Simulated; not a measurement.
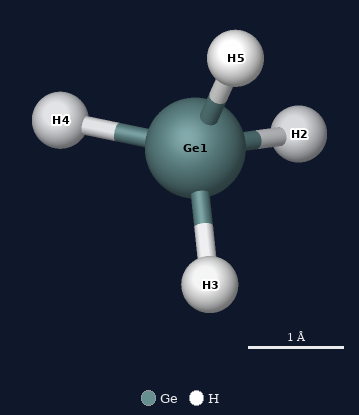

Figure 1. The structure as given in the input (ball-and-stick view, seen at a tilt; atoms are numbered from 1 in the order of the input). Sticks mark near contacts. Bond lengths as drawn: Ge–H 1.54 to 1.55 Å.

**Geometry relaxation of GeH4**

GeH4, computed with RKS PBE0-D4/def2-TZVP.

Figures and captions count atoms from 1; the log counts them from 0 in places.

The program's output:
```
Functional definition: PBE0
  name "PBE0"
  cite "Adamo & Barone, J. Chem. Phys. 110, 6158 (1999) doi:10.1063/1.478522"
  cite "Perdew, Burke & Ernzerhof, Phys. Rev. Lett. 77, 3865 (1996) doi:10.1103/PhysRevLett.77.3865"
  parent pbe
  parameter a = 0.25
  parameter kappa = 0.804
  parameter beta = 0.06672455060314922
  exchange = (1 - a)*pbe_x(kappa = kappa, mu = beta*pi^2/3) + a*exact_x
  correlation = pbe_c(beta = beta)
577 factors; their error is unknown
mean field evaluation 1: about -56575.1353 eV, gradient 1.6e1 eV
mean field evaluation 2: about -56575.2682 eV, gradient 1.4e1 eV
mean field evaluation 4: about -56575.3861 eV, gradient 3.0e-1 eV
mean field evaluation 8: about -56575.6584 eV, gradient 2.1e-3 eV
mean field -56575.65842362 eV, -2079.1170987095 hartree, gradient 2.0e-5 eV, S^2 0.000000; 0 other end points of the search recorded, 0 dependent functions left out
the calculation of the forces begins
reference -56575.65844859 eV, -2079.1170996270 hartree; 18, 18 occupied and 54, 54 virtual orbitals, 577 factors
relax step   1: F+E_penalty+E_count = -56575.69367907 eV  Δ(F+E_penalty+E_count) = +0.000e0 eV  max|allowed force component| = 5.946e-1 eV/Å  Δτ_max = 0.0000 Å  (20 SCF iters, accepted)
these checks for a lower state are left out or cut short: starts, cluster_reference, orbital_swaps, neighbouring_geometries, increment
577 factors; their error is unknown
mean field evaluation 16: about -56575.6880 eV, gradient 2.9e-5 eV
mean field -56575.68795578 eV, -2079.1181839964 hartree, gradient 4.8e-5 eV, S^2 0.000000; 0 other end points of the search recorded, 0 dependent functions left out
the calculation of the forces begins
reference -56575.68798063 eV, -2079.1181849096 hartree; 18, 18 occupied and 54, 54 virtual orbitals, 577 factors
relax step   2: F+E_penalty+E_count = -56575.72320979 eV  Δ(F+E_penalty+E_count) = -2.953e-2 eV  max|allowed force component| = 1.585e-1 eV/Å  Δτ_max = 0.0795 Å  (21 SCF iters, accepted)
these checks for a lower state are left out or cut short: starts, cluster_reference, orbital_swaps, neighbouring_geometries, increment
577 factors; their error is unknown
mean field -56575.69351787 eV, -2079.1183883993 hartree, gradient 4.1e-5 eV, S^2 0.000000; 0 other end points of the search recorded, 0 dependent functions left out
the calculation of the forces begins
reference -56575.69354273 eV, -2079.1183893128 hartree; 18, 18 occupied and 54, 54 virtual orbitals, 577 factors
relax step   3: F+E_penalty+E_count = -56575.72877305 eV  Δ(F+E_penalty+E_count) = -5.563e-3 eV  max|allowed force component| = 9.859e-3 eV/Å  Δτ_max = 0.0204 Å  (22 SCF iters, accepted)
these checks for a lower state are left out or cut short: starts, cluster_reference, orbital_swaps, neighbouring_geometries, increment
577 factors; their error is unknown
mean field -56575.69352843 eV, -2079.1183887874 hartree, gradient 1.6e-5 eV, S^2 0.000000; 0 other end points of the search recorded, 0 dependent functions left out
the calculation of the forces begins
reference -56575.69355329 eV, -2079.1183897009 hartree; 18, 18 occupied and 54, 54 virtual orbitals, 577 factors
relax step   4: F+E_penalty+E_count = -56575.72878379 eV  Δ(F+E_penalty+E_count) = -1.074e-5 eV  max|allowed force component| = 2.141e-4 eV/Å  Δτ_max = 0.0007 Å  (16 SCF iters, accepted)
577 factors; their error is unknown
mean field evaluation 32: about -56575.4207 eV, gradient 3.0e-1 eV
```

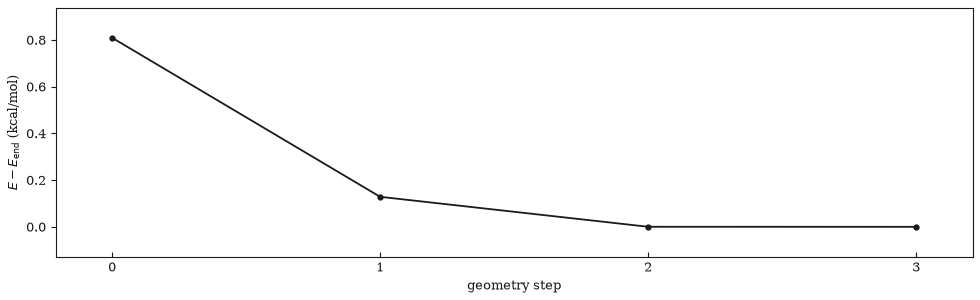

Figure 2. Progress of the relaxation, step by step (the first geometry is step 0 here and step 1 in the log).

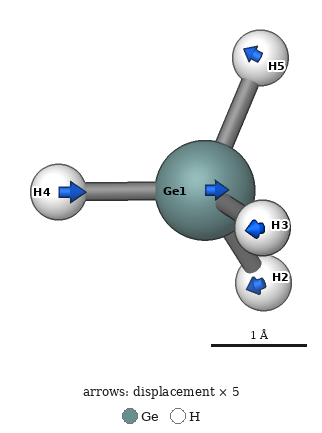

Figure 3. The starting structure with the displacements as blue arrows, magnified 5 times (ball-and-stick view, seen at a tilt). The two geometries are laid on each other by the best rigid fit. After 3 geometry steps the energy has fallen by 0.81 kcal/mol. The largest force component goes from 0.59 to 0.00021 eV/Å. The atom that moves furthest after the best rigid fit is H4 (0.061 Å). Largest moves by element: H 0.061 Å, Ge 0.052 Å. Distances before and after: Ge1–H2 1.547 → 1.534 Å, Ge1–H4 1.543 → 1.534 Å. Among the angles that change: H2–Ge1–H3 105.9° → 109.5°, H2–Ge1–H4 112.9° → 109.5°. (Atoms are counted from 1 in the order of the input.)

```
mean field -56575.69352843 eV, -2079.1183887874 hartree, gradient 1.6e-5 eV, S^2 0.000000; 1 other end points of the search recorded, 0 dependent functions left out
the calculation of the forces begins
reference -56575.69355329 eV, -2079.1183897009 hartree; 18, 18 occupied and 54, 54 virtual orbitals, 577 factors
Total energy: -56575.72880865 eV, -2079.1196853115 hartree
Atom 0 at     0.013510    -0.037941     0.691944 Å, force    -0.000004     0.000011    -0.000214 eV/Å
Atom 1 at    -1.268651     0.570373     1.275249 Å, force     0.000004    -0.000003     0.000035 eV/Å
Atom 2 at     1.231521     0.727423     1.225705 Å, force    -0.000003    -0.000003     0.000035 eV/Å
Atom 3 at    -0.023130     0.062518    -0.838683 Å, force     0.000003    -0.000008     0.000111 eV/Å
Atom 4 at     0.114299    -1.512077     1.105462 Å, force     0.000000     0.000003     0.000033 eV/Å
Dipole moment:     0.000000    -0.000000     0.000009 e Å
```

Trajectory as extended XYZ (Å, eV, eV/Å), 4 frames, from step=1 to step=4:
```
5
Properties=species:S:1:pos:R:3:forces:R:3 step=1 energy=-56575.69368
Ge    0.0122   -0.0343    0.6399    0.0140  -0.0386   0.5946
H    -1.2491    0.5589    1.3123    0.0693  -0.0198  -0.2838
H     1.2149    0.7138    1.2630   -0.0764  -0.0288  -0.2789
H    -0.0242    0.0656   -0.8991    0.0044  -0.0123   0.2361
H     0.1138   -1.4937    1.1436   -0.0114   0.0995  -0.2681
5
Properties=species:S:1:pos:R:3:forces:R:3 step=2 energy=-56575.72321
Ge    0.0139   -0.0391    0.7072   -0.0008   0.0020   0.0106
H    -1.2847    0.5788    1.2645    0.1471  -0.0742   0.0209
H     1.2460    0.7377    1.2145   -0.1352  -0.0914   0.0261
H    -0.0228    0.0616   -0.8197   -0.0018   0.0051  -0.0964
H     0.1152   -1.5287    1.0932   -0.0093   0.1585   0.0388
5
Properties=species:S:1:pos:R:3:forces:R:3 step=3 energy=-56575.72877
Ge    0.0135   -0.0380    0.6922    0.0000   0.0001  -0.0005
H    -1.2693    0.5707    1.2752    0.0088  -0.0042  -0.0023
H     1.2321    0.7278    1.2256   -0.0082  -0.0053  -0.0019
H    -0.0231    0.0625   -0.8387    0.0002  -0.0004   0.0059
H     0.1143   -1.5128    1.1053   -0.0006   0.0099  -0.0012
5
Properties=species:S:1:pos:R:3:forces:R:3 step=4 energy=-56575.72878
Ge    0.0135   -0.0379    0.6919    0.0000   0.0000  -0.0002
H    -1.2687    0.5704    1.2752    0.0000   0.0000   0.0000
H     1.2315    0.7274    1.2257    0.0000   0.0000   0.0000
H    -0.0231    0.0625   -0.8387    0.0000   0.0000   0.0001
H     0.1143   -1.5121    1.1055    0.0000   0.0000   0.0000
```

This output came from the following input.

Input:
```yaml
crystal:
  periodic: [false, false, false]
  atoms:
    - {symbol: Ge, position_ang: [0.012166, -0.034285, 0.639875]}
    - {symbol: H, position_ang: [-1.249072, 0.558877, 1.312305]}
    - {symbol: H, position_ang: [1.214891, 0.713755, 1.263027]}
    - {symbol: H, position_ang: [-0.024219, 0.065614, -0.899098]}
    - {symbol: H, position_ang: [0.113783, -1.493664, 1.143567]}
basis:
  gaussian: {orbitals: def2-TZVP}
hamiltonian: {xc: pbe0, dispersion: d4}
relax: {f_tol: 0.005, max_steps: 200}
```

Run as:
```bash
dft run in.yaml --threads 4 --pin off --events-out ev --progress --plain --max-ram 9574MiB
```

Key numbers:

| quantity | value |
| --- | --- |
| outcome | converged |
| total energy | −56575.7288 eV |
| mean-field energy | −56575.6936 eV |
| dispersion energy | −0.0353 eV |
| SCF solution under orbital rotations | stable |
| largest force (length of the vector) at the end | under 0.001 eV/Å |
| dipole moment | 0.00 D |
| hardware | 4 threads of Intel Xeon @ 2.90GHz, 15 GiB of memory available, shared host |
| wall time | 1.6 s (CPU time 4.9 s) |
| peak memory | 0.4 GiB |
